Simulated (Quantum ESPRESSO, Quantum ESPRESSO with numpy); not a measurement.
# AlP: band edges, effective masses and transport, part 4 of 4

How do electrons and holes move in AlP? Find the band edges, their curvature and the transport coefficients against doping.

Quantum ESPRESSO 7.5; DFT LDA, scalar-relativistic, plane waves, GBRV ultrasoft pseudopotentials.

So far, gap on the ground-state mesh (eV): step 2 (a first look on a coarse mesh) 1.43; step 3 (ground state) 1.43.

The database entry behind the starting cell differs from later determinations by our own check (0.1 to 0.3 % short, probably kX units), so it need not match the best structure at ambient conditions.

### Step 7. Boltzmann transport at constant relaxation time

The bands are interpolated by star functions and summed on a fine mesh. With rigid bands and one relaxation time τ, the Seebeck coefficient is free of τ and the conductivities scale with it.

This step: DFT LDA, scalar-relativistic, plane waves, GBRV ultrasoft pseudopotentials (Quantum ESPRESSO with numpy post-processing).

Numbers from this step:

```yaml
hole_density_of_states_mass_at_300_k: 2.27 m_e, all valleys
electron_density_of_states_mass_at_300_k: 0.771 m_e, all valleys; rough where light
gap_used: 1.434 eV
```

Rigid bands, constant relaxation time; rows that the mesh does not resolve are left out; x, y and z agree. Transport, by row, the first 40 of 48 rows:

| T (K) | doping (cm^-3, + holes) | mu - E_VBM (eV) | S x (uV/K) | sigma/tau x (1/(Ω m s)) | kappa_e/tau x (W/(m K s)) | S² sigma/tau x (W/(m K² s)) | R_H, B along z (cm³/C) | Lorenz number (1e-8 V²/K²) | conductivity mass (m_e) | minority/majority carriers | mean S with tau ~ 1/DOS (uV/K) |
| --- | --- | --- | --- | --- | --- | --- | --- | --- | --- | --- | --- |
| 300 | -1.00e21 | 1.839 | -28.5 | 6.46e19 | 4.70e14 | 5.25e10 | -0.00461 | 2.42 | 0.436 | 1.10e-32 | -11.7 |
| 300 | -3.00e20 | 1.631 | -53.1 | 2.21e19 | 1.55e14 | 6.22e10 | -0.0181 | 2.33 | 0.383 | 1.10e-28 | -27.8 |
| 300 | -1.00e20 | 1.528 | -98.5 | 8.00e18 | 5.17e13 | 7.76e10 | -0.0564 | 2.15 | 0.352 | 1.80e-26 | -63.6 |
| 300 | -3.00e19 | 1.464 | -176.2 | 2.51e18 | 1.47e13 | 7.79e10 | -0.189 | 1.95 | 0.337 | 7.10e-25 | -133.4 |
| 300 | -1.00e19 | 1.426 | -262.2 | 8.47e17 | 4.74e12 | 5.82e10 | -0.567 | 1.87 | 0.333 | 9.50e-24 | -216.3 |
| 300 | -3.00e18 | 1.391 | -362.8 | 2.55e17 | 1.40e12 | 3.36e10 | -1.89 | 1.83 | 0.332 | 1.20e-22 | -315.5 |
| 300 | -1.00e18 | 1.362 | -456.6 | 8.51e16 | 4.65e11 | 1.77e10 | -5.68 | 1.82 | 0.331 | 1.10e-21 | -408.8 |
| 300 | -1.00e17 | 1.302 | -654.6 | 8.51e15 | 4.64e10 | 3.65e9 | -56.8 | 1.82 | 0.331 | 1.20e-19 | -606.6 |
| 300 | 1.00e17 | 0.1746 | 801.2 | 5.35e15 | 2.60e10 | 3.43e9 | 55.2 | 1.62 | 0.527 | 1.20e-19 | 763.3 |
| 300 | 1.00e18 | 0.115 | 602.8 | 5.35e16 | 2.60e11 | 1.94e10 | 5.52 | 1.62 | 0.527 | 1.20e-21 | 565.1 |
| 300 | 3.00e18 | 0.0864 | 508.2 | 1.60e17 | 7.81e11 | 4.14e10 | 1.84 | 1.62 | 0.527 | 1.30e-22 | 470.7 |
| 300 | 1.00e19 | 0.0546 | 404.7 | 5.35e17 | 2.61e12 | 8.75e10 | 0.55 | 1.63 | 0.527 | 1.10e-23 | 368.1 |
| 300 | 3.00e19 | 0.0244 | 310.7 | 1.60e18 | 7.93e12 | 1.55e11 | 0.182 | 1.65 | 0.528 | 1.20e-24 | 276.4 |
| 300 | 1.00e20 | -0.0132 | 209.6 | 5.30e18 | 2.75e13 | 2.33e11 | 0.0532 | 1.73 | 0.532 | 8.20e-26 | 180.3 |
| 300 | 3.00e20 | -0.0601 | 125.1 | 1.53e19 | 9.00e13 | 2.40e11 | 0.0169 | 1.96 | 0.551 | 4.50e-27 | 98.6 |
| 300 | 1.00e21 | -0.1525 | 63 | 4.66e19 | 3.19e14 | 1.85e11 | 0.00471 | 2.28 | 0.605 | 3.80e-29 | 41.4 |
| 600 | -1.00e21 | 1.831 | -56.9 | 6.42e19 | 9.15e14 | 2.08e11 | -0.00456 | 2.37 | 0.439 | 1.00e-16 | -24.9 |
| 600 | -3.00e20 | 1.619 | -102.2 | 2.16e19 | 2.84e14 | 2.26e11 | -0.0178 | 2.19 | 0.391 | 2.10e-14 | -59.9 |
| 600 | -1.00e20 | 1.504 | -169.3 | 7.67e18 | 9.24e13 | 2.20e11 | -0.0554 | 2.01 | 0.368 | 5.90e-13 | -120.8 |
| 600 | -3.00e19 | 1.419 | -261.3 | 2.37e18 | 2.70e13 | 1.62e11 | -0.187 | 1.91 | 0.357 | 1.00e-11 | -209.4 |
| 600 | -1.00e19 | 1.355 | -352.3 | 7.96e17 | 8.92e12 | 9.88e10 | -0.561 | 1.87 | 0.354 | 1.10e-10 | -299.3 |
| 600 | -3.00e18 | 1.29 | -454.8 | 2.40e17 | 2.67e12 | 4.95e10 | -1.87 | 1.86 | 0.353 | 1.20e-9 | -401.3 |
| 600 | -1.00e18 | 1.233 | -549.1 | 7.99e16 | 8.88e11 | 2.41e10 | -5.62 | 1.85 | 0.353 | 1.10e-8 | -495.5 |
| 600 | -1.00e17 | 1.113 | -747.3 | 7.99e15 | 8.88e10 | 4.46e9 | -56.2 | 1.85 | 0.353 | 1.10e-6 | -693.7 |
| 600 | 1.00e17 | 0.4049 | 881.6 | 4.98e15 | 5.14e10 | 3.87e9 | 50.8 | 1.72 | 0.566 | 1.10e-6 | 844 |
| 600 | 1.00e18 | 0.2858 | 683.2 | 4.98e16 | 5.14e11 | 2.33e10 | 5.08 | 1.72 | 0.566 | 1.10e-8 | 645.7 |
| 600 | 3.00e18 | 0.2289 | 588.6 | 1.49e17 | 1.54e12 | 5.18e10 | 1.69 | 1.72 | 0.566 | 1.20e-9 | 551.1 |
| 600 | 1.00e19 | 0.1661 | 485 | 4.98e17 | 5.15e12 | 1.17e11 | 0.507 | 1.72 | 0.566 | 1.10e-10 | 447.6 |
| 600 | 3.00e19 | 0.108 | 390.8 | 1.49e18 | 1.55e13 | 2.28e11 | 0.169 | 1.73 | 0.567 | 1.20e-11 | 353.6 |
| 600 | 1.00e20 | 0.0408 | 288.9 | 4.93e18 | 5.24e13 | 4.12e11 | 0.0501 | 1.77 | 0.571 | 9.80e-13 | 252.2 |
| 600 | 3.00e20 | -0.0299 | 199.7 | 1.45e19 | 1.62e14 | 5.79e11 | 0.0163 | 1.86 | 0.583 | 8.30e-14 | 164.1 |
| 600 | 1.00e21 | -0.1395 | 115.7 | 4.58e19 | 5.68e14 | 6.14e11 | 0.00466 | 2.06 | 0.615 | 3.00e-15 | 83.9 |
| 900 | -1.00e21 | 1.818 | -84.6 | 6.37e19 | 1.33e15 | 4.56e11 | -0.00448 | 2.33 | 0.443 | 3.10e-11 | -40.4 |
| 900 | -3.00e20 | 1.595 | -144.2 | 2.10e19 | 4.03e14 | 4.37e11 | -0.0173 | 2.13 | 0.402 | 1.80e-9 | -91.2 |
| 900 | -1.00e20 | 1.464 | -220.7 | 7.34e18 | 1.32e14 | 3.57e11 | -0.0539 | 2 | 0.384 | 3.00e-8 | -164.1 |
| 900 | -3.00e19 | 1.352 | -317.2 | 2.25e18 | 3.92e13 | 2.26e11 | -0.182 | 1.94 | 0.376 | 4.20e-7 | -258.9 |
| 900 | -1.00e19 | 1.262 | -409.7 | 7.54e17 | 1.30e13 | 1.26e11 | -0.547 | 1.92 | 0.374 | 4.00e-6 | -350.9 |
| 900 | -3.00e18 | 1.167 | -512.6 | 2.27e17 | 3.92e12 | 5.95e10 | -1.83 | 1.92 | 0.373 | 4.60e-5 | -453.6 |
| 900 | -1.00e18 | 1.081 | -606.6 | 7.56e16 | 1.37e12 | 2.78e10 | -5.47 | 2.01 | 0.373 | 4.10e-4 | -547.9 |
| 900 | -1.00e17 | 0.9051 | -755 | 8.05e15 | 8.08e11 | 4.59e9 | -49.6 | 11.2 | - | 0.038 | -733.5 |

Mean of the diagonal. Table of Seebeck coefficient by p-type doping:

| p-type doping (cm^-3) | 300 K (μV/K) | 600 K (μV/K) | 900 K (μV/K) |
| --- | --- | --- | --- |
| 1.0e17 | 801 | 882 | 814 |
| 1.0e18 | 603 | 683 | 733 |
| 3.0e18 | 508 | 589 | 640 |
| 1.0e19 | 405 | 485 | 536 |
| 3.0e19 | 311 | 391 | 442 |
| 1.0e20 | 210 | 289 | 340 |
| 3.0e20 | 125 | 200 | 248 |
| 1.0e21 | 63 | 116 | 157 |

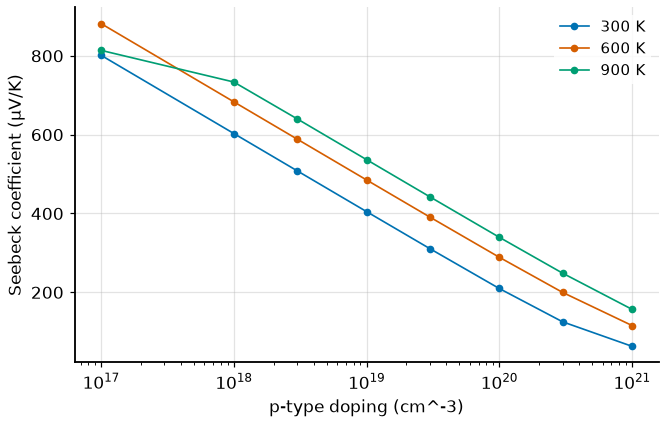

Seebeck coefficient, plotted against p-type doping.

Density of states against energy, zero at the valence-band maximum; read off at these points:

| energy (eV) | density of states (states/eV/cell) |
| --- | --- |
| -1.500 | 1.55 |
| -1.250 | 1.55 |
| -1.000 | 1.49 |
| -0.750 | 1.26 |
| -0.500 | 0.752 |
| -0.250 | 0.493 |
| 0.000 | 0.023 |
| 0.250 | 0 |
| 0.500 | 0 |
| 0.750 | 0 |
| 1.000 | 0 |
| 1.250 | 0 |
| 1.500 | 0.055 |
| 1.750 | 0.141 |
| 2.000 | 0.256 |
| 2.250 | 0.36 |
| 2.500 | 0.52 |
| 2.750 | 0.774 |
| 2.880 | 0.978 |

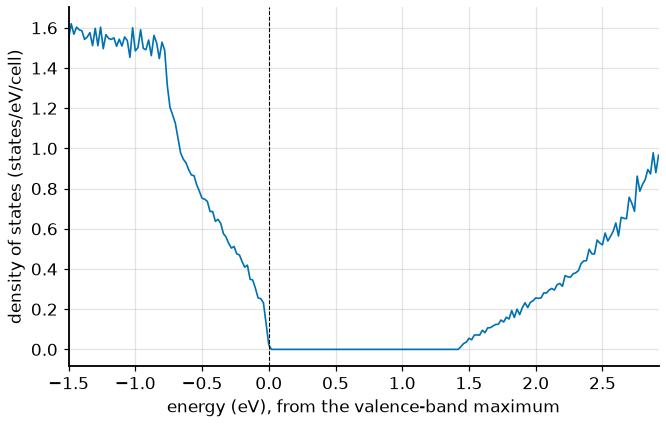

Density of states, plotted against energy.

Settings: bands on 20×20×20 points, 1607 star functions (5 a point), sums on 120×120×120; no shift of the gap.

The thermal density-of-states mass of electrons, 0.77 mₑ, agrees with 0.75 mₑ from the curvature and the valley count.

### Step 8. Summary of results

| Item | Value |
| --- | --- |
| gap | 1.434 eV, indirect |
| valence-band maximum | Γ |
| conduction-band minimum | X |
| electron masses (mₑ) | 0.242, 0.242, 0.793 |
| electron valleys | 3 |
| hole masses along [100], from the top branch down (mₑ) | 0.533, 0.533, 0.193 |
| hole masses along [111], from the top branch down (mₑ) | 1.37, 1.37, 0.134 |
| Seebeck coefficient at 300 K, n-type 1e19 cm⁻³ (x, y, z) | -262, -262, -262 µV/K |
| Seebeck coefficient at 300 K, p-type 1e19 cm⁻³ (x, y, z) | 405, 405, 405 µV/K |

What this shows: AlP has an indirect gap of 1.43 eV at this level, from Γ to X, with conductivity masses of 0.32 mₑ (from the curvature) for electrons and 0.53 mₑ (thermal average) for holes. The conduction valley is strongly anisotropic: its heaviest mass is 3.3 times its lightest. The valence top is 3-fold degenerate, so holes have several branches whose masses depend on direction. At 1e20 cm⁻³ and 300 K the power factor over τ is larger for holes, by a factor of 3.0; equal relaxation times are assumed, which favours heavy bands. Between 1e17 and 1e18 cm⁻³ the Seebeck coefficient of holes falls by 198 µV/K, the (k/e) ln 10 = 198 µV/K a decade of a non-degenerate gas. Semilocal functionals usually give gaps that are too small, and light masses that are too light along with them. Without spin–orbit coupling the valence top is threefold; the coupling would split off one band and change the heavy-hole masses.

Measured cost of this study's runs, whether or not they are used above (Quantum ESPRESSO's pw.x, LDA, AlP, 2 atoms, cutoff 40 Ry), all on 4 MPI ranks of Intel Xeon Platinum 8488C (Sapphire Rapids), shared host:

| run | k-mesh | dense mesh | runs | wall time |
| --- | --- | --- | --- | --- |
| SCF | 6×6×6 | – | 1 | 2.2 s |
| SCF | 8×8×8 | – | 1 | 2.8 s |
| states at fixed density | 20×20×20 | 20×20×20 | 1 | 18 s |
| bands at fixed density | – | – | 2 | 4.6 to 7 s each |

Each time is that of one step. Some steps read the files of earlier runs, which need not all be listed here.

[Launcher and loader lines and one remark on files are left out of these logs.]

[Logs are printed without paths, hosts, clocks, repeated set-up lines and the standing remarks that a program may print on its own settings, such as how far it seeks lower states.]

[Hosts, paths, dates, database ids (printed as entryN), source tags and the programs' standing remarks are cut or masked in the printed files.]
